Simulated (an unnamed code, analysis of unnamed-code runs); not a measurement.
## SiC (P6_3mc): V_Si-V_C (Si site 2) axial, q = +1

One charge state (+1) of a complex in SiC (P6_3mc), run in a cell of 96 host atoms with 1 Si and 1 C taken out.

Method: plane-wave PAW DFT, PBE; relaxation and single points of a defect supercell at fixed charge in a uniform background, in the unnamed code.

## Step 1: Starting point

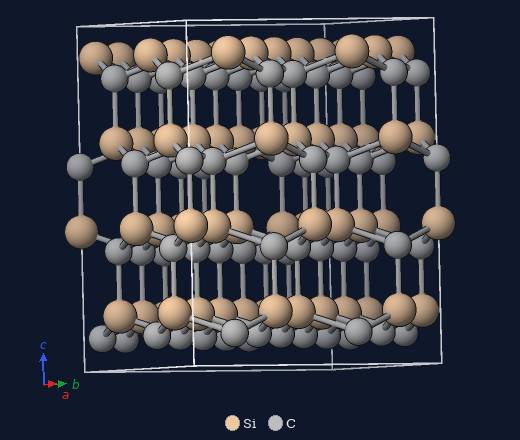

The starting structure, seen slightly off an axis (silicon light orange, carbon light grey). Some periodic images of atoms are drawn too.

The cell holds 94 atoms: 47 Si and 47 C. Its edges and angles: a = 10.718 Å, b = 10.718 Å, c = 10.129 Å, α = 90.0°, β = 90.0°, γ = 120.0°. It derives from SiC (space group P6_3mc). Nearest the centre at fractional (0.667, 0.500, 0.844): Si59 at 2.38 Å, Si83 at 2.38 Å, Si81 at 2.38 Å, C65 at 2.39 Å, C89 at 2.39 Å, C87 at 2.39 Å, C46 at 3.24 Å, C72 at 3.24 Å. The cell carries charge +1.

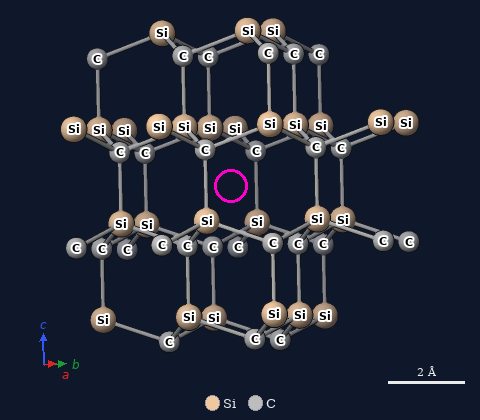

The atoms within 5 Å of the centre. A ring marks the centre wherever it is empty.

The host's dielectric constants go in as inputs: (7.02, 7.02, 7.32) for the electrons alone, (10.34, 10.34, 11.03) with the ions, from a response run on this crystal (DFPT, PBE) at that run's own cell.

The cell's shortest repeat is 10.1 Å.

Spin is on, and the cell's moment is fixed at 1 μB.

## Step 2: Relaxing the atoms, PBE

Random displacements of about 0.05 Å break the site symmetry at the start, so that the relaxation can reach a distorted minimum if there is one. Forces are taken at the zone centre alone. The cell holds 1 electron fewer than the neutral one, with a uniform background that keeps it neutral on the whole. The electron count is odd, so at least one spin is unpaired; this run locks the moment at 1 μB.

The input, qp1_M1.relax_smeared/input.yaml:

```yaml
crystal:
  lattice:
    - [4.64120669, 2.67960199, 0.0]
    - [-4.64120674, 2.6796019, 0.0]
    - [0.0, 0.0, 10.12919782]
  atoms:
    - { symbol: Si, position: [0.0, 0.0, 0.49984857] }
    - { symbol: Si, position: [0.33333333, 0.66666667, 0.49984857] }
    - { symbol: Si, position: [0.66666667, 0.33333333, 0.49984857] }
    - { symbol: Si, position: [0.0, 0.66666667, 0.24990381] }
    - { symbol: Si, position: [0.33333333, 0.33333333, 0.24990381] }
    - { symbol: Si, position: [0.66666667, 0.0, 0.24990381] }
    - { symbol: Si, position: [0.0, 0.33333333, 0.74990381] }
    - { symbol: Si, position: [0.33333333, 0.0, 0.74990381] }
    - { symbol: Si, position: [0.66666667, 0.66666667, 0.74990381] }
    - { symbol: Si, position: [0.0, 0.0, 0.99984857] }
    - { symbol: Si, position: [0.33333333, 0.66666667, 0.99984857] }
    - { symbol: Si, position: [0.66666667, 0.33333333, 0.99984857] }
    - { symbol: C, position: [0.0, 0.0, 0.18730338] }
    - { symbol: C, position: [0.33333333, 0.66666667, 0.18730338] }
    - { symbol: C, position: [0.66666667, 0.33333333, 0.18730338] }
    - { symbol: C, position: [0.0, 0.0, 0.68730338] }
    - { symbol: C, position: [0.33333333, 0.66666667, 0.68730338] }
    - { symbol: C, position: [0.66666667, 0.33333333, 0.68730338] }
    - { symbol: C, position: [0.0, 0.66666667, 0.43794423] }
    - { symbol: C, position: [0.33333333, 0.33333333, 0.43794423] }
    - { symbol: C, position: [0.66666667, 0.0, 0.43794423] }
    - { symbol: C, position: [0.0, 0.33333333, 0.93794423] }
    - { symbol: C, position: [0.33333333, 0.0, 0.93794423] }
    - { symbol: C, position: [0.66666667, 0.66666667, 0.93794423] }
  supercell: [2, 2, 1]
  defects: [{ vacancy: 79 }, { vacancy: 94 }]
total_charge: 1
basis:
  ecutwfc: 420
  xc_grid: 2
hamiltonian:
  xc: pbe
kpoints:
  mp_grid: { grid: [1, 1, 1] }
magnetization:
  spin_polarized: true
  initial_magnetization: 1
  spin_locking: { lock_magnetization: hard }
scf:
  occupations: { method: fermi_dirac, width: 0.01 }
  max_iter: 60
output:
  forces: true
  charged_corrections:
    epsilon: [7.02, 7.02, 7.32]
    static_epsilon: [10.34, 10.34, 11.03]
    defect_position: [0.666667, 0.5, 0.843928]
relax:
  f_tol: 0.01
  max_steps: 80
  random_displacement: { amplitude: 0.05, seed: 6173 }
checkpoint:
  write: "../qp1_M1.relax_smeared.run"
  compress: false
  write_wavefunctions: true
  write_every: 100000
```

Started as:

```
$ dft run input.yaml --threads 4 --pin off --max-ram 14131MiB --backend cpu --events-out ev --progress --plain --runs-dir out
```

Numbers of over 12 decimals in the logs are rounded to 6 here.

What it wrote:

```text
[... repeated set-up lines and file paths are left out, and long positions are rounded to six places ...]
Engine: dft, aarch64-unknown-linux-gnu
Pseudopotentials: kind: paw
Pseudopotential: Si, paw, valence charge 4, recommended cutoff 420 eV (normal), Si.paw
Pseudopotential: C, paw, valence charge 4, recommended cutoff 420 eV (normal), C.paw
Functional definition: PBE
  parameter kappa = 0.804
  parameter beta = 0.066725
  exchange = pbe_x(kappa = kappa, mu = beta*pi^2/3)
  correlation = pbe_c(beta = beta)
Crystal: 94 atoms, lattice volume = 1007.781 Å³
Basis set: ecut = 420 eV, 19671 PW (Γ), exchange–correlation on 144×144×144 points (8 copies of the dense FFT grid, shifted against one another)
Bands: 282, of which v1, the nominal top of the filled ones, is band 188 counted from 1 (187 counted from 0)
Symmetry: 1 space group operations
k-points: 1
Non-local potential: Si, projectors of the file, l = 0: 2, l = 1: 2, l = 2: 2
Non-local potential: C, projectors of the file, l = 0: 2, l = 1: 2, l = 2: 1
PAW form: soft (Blöchl's): semilocal exchange-correlation on the pseudo side does not see the compensation charge
PAW one-centre angular grid: Si, 110 points (default); XC on 64 Gauss nodes
PAW one-centre angular grid: C, 110 points (default); XC on 64 Gauss nodes
Initial density: superposition of atomic densities (chi_scale 0.1, normalization cell)
Starting moments: Σ|m| = 1 μB on 94 of 94 sites
Initial wavefunctions: pseudopotential atomic-orbital guess
Functional: x = pbe(κ = 0.804, μ = 0.219515), c = pbe(β = 0.066725)
SCF iter   1: F=—  HF=-41778.392252 eV  |F-HF|=—  |Δ(HF+E_count)|=         —  Δρ=7.57e-2 (↑7.57e-2 ↓7.54e-2)  dr2=3.02e2  dr2_m=1.80e-1  M=1.000 μB ∫|m|=1.017 μB  β_m=0.30  ethr=3.10e-3  ⟨swp⟩=6.0  Hψ=2332  notcnv=0  defer=170
preconditioner: auto → Resta (q_TF=auto, 2.314 Å⁻¹)  ε∞=4.2  [insulator: Δε(μ)=0.116 eV  Ē_g=12.589 eV  σ=0.010 eV  W_gap=0.99  n_scr=210 (ndim 8)  ℏωp=22.7 eV  f_vac=0.000  D(μ)=0.72/eV (n_scr^D=0)  ε∞_Penn≈4.2]
spin=Collinear: Resta preconditioning applied to the charge; magnetization (m = ρ↑ − ρ↓) channel mixes plain (no charge-response kernel on spin).
SCF iter   2: F=—  HF=-41717.786523 eV  |F-HF|=—  |Δ(HF+E_count)|=    6.06e1  Δρ=4.11e-2 (↑4.10e-2 ↓4.11e-2)  dr2=8.38e1  dr2_m=8.88e-2  M=1.000 μB ∫|m|=1.039 μB  β_m=0.45  ethr=3.10e-3  ⟨swp⟩=3.0  Hψ=1059  notcnv=0  defer=170
SCF iter   3: F=—  HF=-41697.156368 eV  |F-HF|=—  |Δ(HF+E_count)|=    2.06e1  Δρ=1.88e-2 (↑1.88e-2 ↓1.67e-2)  dr2=1.78e1  dr2_m=4.80e-2  M=1.000 μB ∫|m|=1.066 μB  β_m=0.43  ethr=3.10e-3  ⟨swp⟩=3.0  Hψ=1049  notcnv=0  defer=176
SCF iter   4: F=—  HF=-41694.875310 eV  |F-HF|=—  |Δ(HF+E_count)|=    2.28e0  Δρ=1.01e-2 (↑1.01e-2 ↓8.87e-3)  dr2=3.14e0  dr2_m=3.81e-2  M=1.000 μB ∫|m|=1.140 μB  β_m=0.54  ethr=3.10e-3  ⟨swp⟩=2.5  Hψ=673  notcnv=0  defer=176
SCF iter   5: F=—  HF=-41694.824303 eV  |F-HF|=—  |Δ(HF+E_count)|=   5.10e-2  Δρ=7.74e-3 (↑7.74e-3 ↓5.15e-3)  dr2=2.51e0  dr2_m=3.75e-2  M=1.000 μB ∫|m|=1.108 μB  β_m=0.52  ethr=8.37e-4  ⟨swp⟩=2.5  Hψ=685  notcnv=0  defer=176
SCF iter   6: F=—  HF=-41694.679350 eV  |F-HF|=—  |Δ(HF+E_count)|=   1.45e-1  Δρ=4.70e-3 (↑4.70e-3 ↓2.03e-3)  dr2=7.61e-1  dr2_m=3.08e-2  M=1.000 μB ∫|m|=1.181 μB  β_m=0.46  ethr=6.70e-4  ⟨swp⟩=2.5  Hψ=661  notcnv=0  defer=176
SCF iter   7: F=—  HF=-41694.678240 eV  |F-HF|=—  |Δ(HF+E_count)|=   1.11e-3  Δρ=3.18e-3 (↑3.18e-3 ↓8.27e-4)  dr2=2.79e-1  dr2_m=1.90e-2  M=1.000 μB ∫|m|=1.266 μB  β_m=0.44  ethr=2.03e-4  ⟨swp⟩=2.0  Hψ=534  notcnv=0  defer=176
SCF iter   8: F=—  HF=-41694.673421 eV  |F-HF|=—  |Δ(HF+E_count)|=   4.82e-3  Δρ=1.99e-3 (↑1.99e-3 ↓6.57e-4)  dr2=5.15e-2  dr2_m=1.32e-2  M=1.000 μB ∫|m|=1.309 μB  β_m=0.72  ethr=7.44e-5  ⟨swp⟩=1.5  Hψ=394  notcnv=0  defer=176
SCF iter   9: F=—  HF=-41694.711041 eV  |F-HF|=—  |Δ(HF+E_count)|=   3.76e-2  Δρ=1.23e-3 (↑1.23e-3 ↓7.64e-4)  dr2=1.98e-2  dr2_m=7.38e-3  M=1.000 μB ∫|m|=1.641 μB  β_m=0.86  ethr=1.37e-5  ⟨swp⟩=3.0  Hψ=763  notcnv=0  defer=176
SCF iter  10: F=—  HF=-41694.725410 eV  |F-HF|=—  |Δ(HF+E_count)|=   1.44e-2  Δρ=1.09e-3 (↑1.09e-3 ↓5.03e-4)  dr2=1.67e-2  dr2_m=4.75e-3  M=1.000 μB ∫|m|=1.816 μB  β_m=0.93  ethr=5.29e-6  ⟨swp⟩=2.5  Hψ=751  notcnv=0  defer=176
SCF iter  11: F=—  HF=-41694.737515 eV  |F-HF|=—  |Δ(HF+E_count)|=   1.21e-2  Δρ=4.86e-4 (↑4.86e-4 ↓2.26e-4)  dr2=6.43e-3  dr2_m=5.20e-4  M=1.000 μB ∫|m|=2.036 μB  β_m=0.85  ethr=4.44e-6  ⟨swp⟩=3.0  Hψ=911  notcnv=0  defer=176
SCF iter  12: F=—  HF=-41694.737564 eV  |F-HF|=—  |Δ(HF+E_count)|=   4.90e-5  Δρ=1.78e-4 (↑1.78e-4 ↓9.03e-5)  dr2=1.20e-3  dr2_m=5.68e-5  M=1.000 μB ∫|m|=2.084 μB  β_m=0.93  ethr=1.71e-6  ⟨swp⟩=2.5  Hψ=732  notcnv=0  defer=176
SCF iter  13: F=—  HF=-41694.738450 eV  |F-HF|=—  |Δ(HF+E_count)|=   8.87e-4  Δρ=1.34e-4 (↑1.34e-4 ↓2.07e-5)  dr2=3.73e-4  dr2_m=4.34e-5  M=1.000 μB ∫|m|=2.079 μB  β_m=0.91  ethr=3.19e-7  ⟨swp⟩=1.5  Hψ=494  notcnv=0  defer=176
SCF iter  14: F=—  HF=-41694.738482 eV  |F-HF|=—  |Δ(HF+E_count)|=   3.21e-5  Δρ=5.27e-5 (↑5.27e-5 ↓1.02e-5)  dr2=5.56e-5  dr2_m=7.05e-6  M=1.000 μB ∫|m|=2.089 μB  β_m=0.96  ethr=9.95e-8  ⟨swp⟩=2.0  Hψ=699  notcnv=0  defer=176
SCF iter  15: F=—  HF=-41694.738488 eV  |F-HF|=—  |Δ(HF+E_count)|=   5.17e-6  Δρ=8.93e-6 (↑6.19e-6 ↓8.93e-6)  dr2=2.25e-6  dr2_m=2.39e-7  M=1.000 μB ∫|m|=2.095 μB  β_m=0.93  ethr=6.67e-10  ⟨swp⟩=3.0  Hψ=1889  notcnv=0
SCF iter  16: F=—  HF=-41694.738488 eV  |F-HF|=—  |Δ(HF+E_count)|=   1.03e-7  Δρ=4.92e-6 (↑4.92e-6 ↓2.07e-6)  dr2=5.36e-7  dr2_m=7.41e-8  M=1.000 μB ∫|m|=2.095 μB  β_m=0.85  ethr=5.99e-10  ⟨swp⟩=3.5  Hψ=1288  notcnv=0
SCF iter  17: F=-41694.738488 eV  HF=-41694.738488 eV  |F-HF|=4.62e-8  |Δ(HF+E_count)|=   1.04e-7  Δρ=1.40e-6 (↑8.89e-7 ↓1.40e-6)  dr2=6.56e-8  dr2_m=3.83e-9  M=1.000 μB ∫|m|=2.095 μB  ethr=1.43e-10  ⟨swp⟩=3.5  Hψ=1265  notcnv=0
SCF 1 converged in 17 iterations: F = -41694.738488 eV  dr2 = 6.56e-8
  greatest PAW one-centre occupation: 0.677 electrons in one spin orbital (limit 2), on the C atom at site 88 (counted from 0), in its partial waves of l = 0
relax step   1: F+E_penalty+E_count = -41694.73848779 eV  Δ(F+E_penalty+E_count) = +0.000e0 eV  max|allowed force component| = 2.263e0 eV/Å  Δτ_max = 0.0000 Å  (17 SCF iters, dr2 threshold 2.50e-6 eV, accepted)
[... the SCF cycles and remarks between the steps are left out from here to the last step ...]
relax step   2: F+E_penalty+E_count = -41697.34621881 eV  Δ(F+E_penalty+E_count) = -2.608e0 eV  max|allowed force component| = 1.105e0 eV/Å  Δτ_max = 0.1177 Å  (7 SCF iters, dr2 threshold 1.00e-4 eV, accepted)
relax step   3: F+E_penalty+E_count = -41698.25828102 eV  Δ(F+E_penalty+E_count) = -9.121e-1 eV  max|allowed force component| = 1.851e-1 eV/Å  Δτ_max = 0.0689 Å  (7 SCF iters, dr2 threshold 7.63e-5 eV, accepted)
relax step   4: F+E_penalty+E_count = -41698.26023957 eV  Δ(F+E_penalty+E_count) = -1.959e-3 eV  max|allowed force component| = 1.977e-1 eV/Å  Δτ_max = 0.0221 Å  (8 SCF iters, dr2 threshold 2.14e-6 eV, accepted)
relax step   5: F+E_penalty+E_count = -41698.26566474 eV  Δ(F+E_penalty+E_count) = -5.425e-3 eV  max|allowed force component| = 1.292e-2 eV/Å  Δτ_max = 0.0136 Å  (7 SCF iters, dr2 threshold 2.44e-6 eV, accepted)
SCF iter   1: F=—  HF=-41698.264857 eV  |F-HF|=—  |Δ(HF+E_count)|=         —  Δρ=5.73e-5 (↑4.81e-5 ↓5.73e-5)  dr2=1.06e-4  dr2_m=3.70e-6  M=1.000 μB ∫|m|=2.317 μB  β_m=0.30  ethr=2.51e-7  ⟨swp⟩=5.0  Hψ=1270  notcnv=0  defer=176
SCF iter   2: F=—  HF=-41698.264831 eV  |F-HF|=—  |Δ(HF+E_count)|=   2.63e-5  Δρ=3.76e-5 (↑3.22e-5 ↓3.76e-5)  dr2=4.04e-5  dr2_m=1.91e-6  M=1.000 μB ∫|m|=2.317 μB  β_m=0.54  ethr=2.83e-8  ⟨swp⟩=1.0  Hψ=650  notcnv=0  defer=176
SCF iter   3: F=—  HF=-41698.265762 eV  |F-HF|=—  |Δ(HF+E_count)|=   9.31e-4  Δρ=9.90e-6 (↑8.32e-6 ↓9.90e-6)  dr2=3.63e-6  dr2_m=1.39e-7  M=1.000 μB ∫|m|=2.317 μB  β_m=0.54  ethr=1.08e-8  ⟨swp⟩=2.0  Hψ=701  notcnv=0  defer=176
SCF iter   4: F=—  HF=-41698.265761 eV  |F-HF|=—  |Δ(HF+E_count)|=   1.90e-7  Δρ=3.59e-6 (↑2.96e-6 ↓3.59e-6)  dr2=3.01e-7  dr2_m=2.25e-8  M=1.000 μB ∫|m|=2.317 μB  β_m=0.65  ethr=9.68e-10  ⟨swp⟩=2.0  Hψ=676  notcnv=0  defer=176
iter 5 did not close the SCF: its close was put off for a magnetic moment that had not settled (scf_convergence_deferred on its scf_iter line)
SCF iter   5: F=-41698.265761 eV  HF=-41698.265761 eV  |F-HF|=5.28e-9  |Δ(HF+E_count)|=   7.27e-8  Δρ=1.21e-6 (↑9.14e-7 ↓1.21e-6)  dr2=3.69e-8  dr2_m=2.62e-9  M=1.000 μB ∫|m|=2.317 μB  β_m=0.72  ethr=2.67e-11  ⟨swp⟩=4.0  Hψ=1468  notcnv=0
SCF iter   6: F=-41698.265761 eV  HF=-41698.265761 eV  |F-HF|=1.82e-10  |Δ(HF+E_count)|=   9.38e-9  Δρ=3.54e-7 (↑3.54e-7 ↓2.62e-7)  dr2=2.66e-9  dr2_m=3.75e-10  M=1.000 μB ∫|m|=2.317 μB  ethr=9.85e-12  ⟨swp⟩=1.5  Hψ=1307  notcnv=0
SCF 6 converged in 6 iterations: F = -41698.265761 eV  dr2 = 2.66e-9
relax step   6: F+E_penalty+E_count = -41698.26576140 eV  Δ(F+E_penalty+E_count) = -9.666e-5 eV  max|allowed force component| = 8.232e-3 eV/Å  Δτ_max = 0.0015 Å  (6 SCF iters, accepted)
NSCF: frozen V_eff on 1 k-points
the band table was solved once a step of the walk had ended and its energy, with any forces and stress, was formed, with the checks that follow a solve (2739 applications of the Hamiltonian). They found nothing against the state; [...]
SCF converged after 6 iterations
Stability checked in part: among states of this total moment the steps that led to this state did not find it unstable. No probe was made; neither looks for a lower state of another moment (fixed_total_moment; see scf.lower_state_search)
Magnetization: 1.0000 μB (188.0000 up, 187.0000 down)
Absolute magnetization: 2.3227 μB (∫|ρ↑−ρ↓|, with the PAW one-centre terms)
Spin contamination: 0.4203 ħ² per cell (⟨S²⟩ above its minimum at these occupations)
Per-site moments (μB) at R_I (Å): [(-0.000300671, 0.780731), (0.000238868, 0.780246), (9.915713408016095e-5, 0.780647), [... 91 left out ...]
Free energy (F): -41698.265761 eV
Harris-Foulkes:  -41698.265761 eV  (|F-HF|=1.82e-10)
Internal energy: -41698.265761 eV  (E = F + TS)
E sigma→0 (E₀):  -41698.265761 eV
Fermi energy:    9.592548 (↑ 9.611036, ↓ 9.421142) eV
--- Per-component energies (eV) ---
  E_band       = 1183.921092
  E_kinetic    = 6309.422872
  E_local      = -5476.655575  (includes V_loc(G=0)·N_el)
  E_nonlocal   = 2425.913049
  E_hartree    = 1726.605489
  E_xc         = -4928.131148
  E_vxc        = -5100.260851  (∫ρ·V_xc dr)
  E_paw        = -28763.147460  (= ΣΔE_a)
  E_vpaw       = -427.710048  (= ΣTr[D̂ρ^β])
  E_aug_tail   = 0.000569  (compensation charges beyond the density's cutoff)
  E_ewald      = -12992.273558
  E_smearing   = -0.000000  (= −TS)
  E_closure    = -0.000000  (closes the sum)
  E_deformation_potential = 17.440369  (in the stress; not in F)
  Σ components = -41698.265761   (vs F -41698.265761, Δ=0.00e0)
--- Forces (eV/Å), atoms counted from 1 ---
  atom   1  Si     0.00006739     0.00150832    -0.00121147
  atom   2  Si    -0.00005566     0.00066464     0.00017050
  [... 43 atoms left out ...]
  atom  46  C     -0.00124892    -0.00183976     0.00099877
  [... 12 atoms left out ...]
  atom  59  Si    -0.00823196     0.00448748    -0.00104840
  [... 5 atoms left out ...]
  atom  65  C     -0.00020551    -0.00075839    -0.00058121
  [... 4 atoms left out ...]
  atom  70  C      0.00360254    -0.00596758     0.00078084
  [... 1 atom left out ...]
  atom  72  C      0.00422470     0.00040464    -0.00033380
  [... 8 atoms left out ...]
  atom  81  Si    -0.00059090    -0.00267092     0.00190642
  [... 1 atom left out ...]
  atom  83  Si     0.00102847     0.00725728     0.00177480
  [... 3 atoms left out ...]
  atom  87  C     -0.00097970    -0.00109687    -0.00102549
  [... 1 atom left out ...]
  atom  89  C     -0.00017324    -0.00098467     0.00013460
  [... 4 atoms left out ...]
  atom  94  C      0.00245015    -0.00428466     0.00035707
  max |Σ_I F_I| component: 4.19e-5 eV/Å
--- Charged-cell corrections in eV (Makov–Payne, q = +1.000 e, ε = [10.340, 10.340, 11.030]) ---
  F (periodic)     = -41698.265761  (uncorrected; the corrections below are reported, never added to it)
  E_corr1          = +0.194434  (monopole, q²α_M/2ε̄L, of the cell on which ε is isotropic)
  F Makov-Payne    = -41698.071328  (F + E_corr1; no measured alignment; for a localised charge, not one spread in a band: unchecked)
  no potential alignment in this run, which stands beside a crystal: run the host's input off dft write-host-input, and read the two finished runs by dft place-levels (neither reads a slab, a wire or a sheet, whose cell leaves a vacuum)
--- Band table (eV) ---
  k-point 0 ↑: bands = ["-6.2507", "-5.1110", "-5.0684", "-4.9291", [... 274 left out ...] "16.8279", "17.0208", "17.0246", "17.1242"]
  k-point 0 ↓: bands = ["-6.2430", "-5.1007", "-5.0638", "-4.9227", [... 274 left out ...] "16.8456", "17.0241", "17.0312", "17.1265"]
--- Relaxed structure (6 steps of the walk, 6 accepted, 0 SCFs on fresh bases) ---
  F+E_penalty+E_count = -41698.26576140 eV   max|allowed force component| = 8.232e-3 eV/Å
  atoms:
    - { symbol: Si, position: [-0.000118, -0.000597, 0.500420] }
    - { symbol: Si, position: [0.167446, 0.332731, 0.500319] }
    [... 43 atoms left out ...]
    - { symbol: C, position: [-0.003460, 0.663093, 0.938276] }
    [... 12 atoms left out ...]
    - { symbol: Si, position: [0.666586, 0.331563, 1.004008] }
    [... 5 atoms left out ...]
    - { symbol: C, position: [0.665249, 0.316904, 0.681062] }
    [... 4 atoms left out ...]
    - { symbol: C, position: [0.500391, 0.169148, 0.938168] }
    [... 1 atom left out ...]
    - { symbol: C, position: [0.833026, 0.335974, 0.938271] }
    [... 8 atoms left out ...]
    - { symbol: Si, position: [0.499985, 0.499601, 1.004080] }
    [... 1 atom left out ...]
    - { symbol: Si, position: [0.834222, 0.667237, 1.003931] }
    [... 3 atoms left out ...]
    - { symbol: C, position: [0.485659, 0.499545, 0.680504] }
    [... 1 atom left out ...]
    - { symbol: C, position: [0.847898, 0.682195, 0.681064] }
    [... 4 atoms left out ...]
    - { symbol: C, position: [0.830800, 0.829977, 0.938172] }
```

The job ended after 93 s (4 threads of Arm Neoverse V2, shared host; peak memory 1.8 GiB; 6.1 min of CPU time).

Relaxation path:

```tsv
step	energy less that of the first step (eV)	largest force component (eV/Å)
1	0.0000	2.2627
2	-2.6077	1.1049
3	-3.5198	0.1851
4	-3.5218	0.1977
5	-3.5272	0.0129
6	-3.5273	0.0082
```

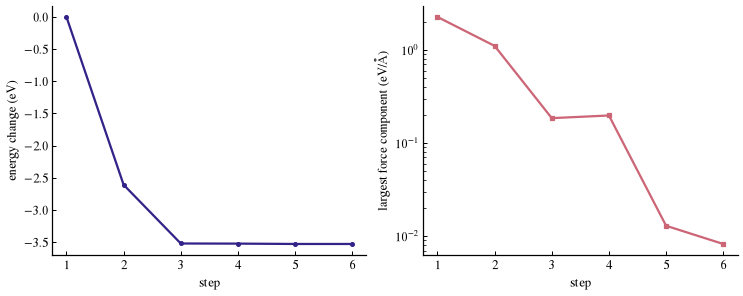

Energy and largest force along the relaxation.

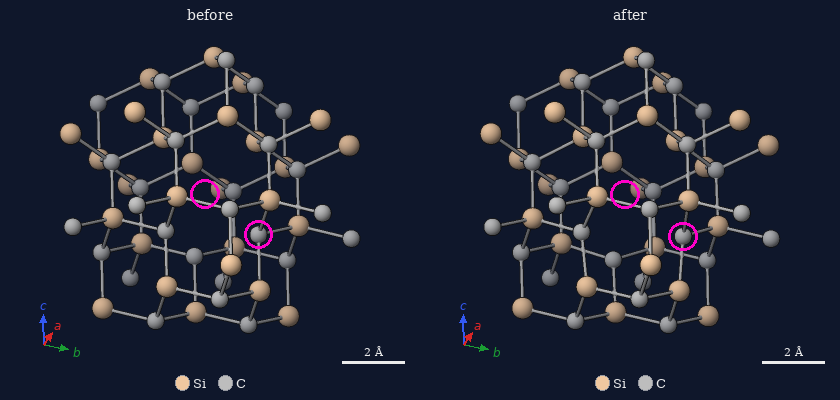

Before and after: the atoms that start within 5 Å of the centre. C89, which moves most, is ringed if it is among them. A ring with no atom in it marks the empty centre.

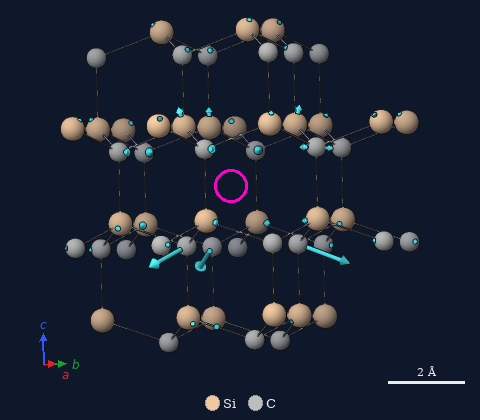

Displacements in the relaxation from the typed sites near the centre, exaggerated, the mean shift taken out; the longest in the cell stands for 0.18 Å. A ring marks the centre wherever it is empty.

The atoms that moved most (Å, from the sites as typed, ahead of the random displacement, the mean shift of all atoms taken out):

```tsv
atom	dx	dy	dz	length
C89	-0.015	0.163	-0.066	0.176
C65	0.133	-0.094	-0.066	0.176
C87	-0.135	-0.078	-0.072	0.171
Si59	0.010	-0.008	0.039	0.041
Si81	-0.002	-0.001	0.040	0.040
Si83	-0.003	0.009	0.039	0.040
C24	0.031	0.023	0.000	0.038
C93	0.034	0.015	0.000	0.038
```

The largest force component ends at 0.0082 eV/Å, within the tolerance of 0.01 eV/Å. The energy fell by 3.53 eV, counted from the randomly displaced start.

The atoms nearest to the centre after the run:

```tsv
atom	distance (Å)
Si81	2.412
Si83	2.418
Si59	2.426
C87	2.548
C89	2.552
C65	2.558
C93	3.200
C24	3.203
C46	3.208
C94	3.208
C72	3.212
C70	3.216
Si79	3.219
Si31	3.221
Si9	3.223
Si57	3.225
```

(Part 1 of 2 ends here.)

[Logs are printed without paths, hosts, clocks, repeated set-up lines and the standing remarks that a program may print on its own settings, such as how far it seeks lower states.]

[Hosts, paths, dates, database ids (printed as entryN), source tags and the programs' standing remarks are cut or masked in the printed files.]

[A defect's name tells the site on which it was built; relaxed atoms can leave that site.]

[For some hosts the program warned that the k-mesh of the response run may be too coarse for force constants and the static dielectric constant; such warnings are not shown here.]
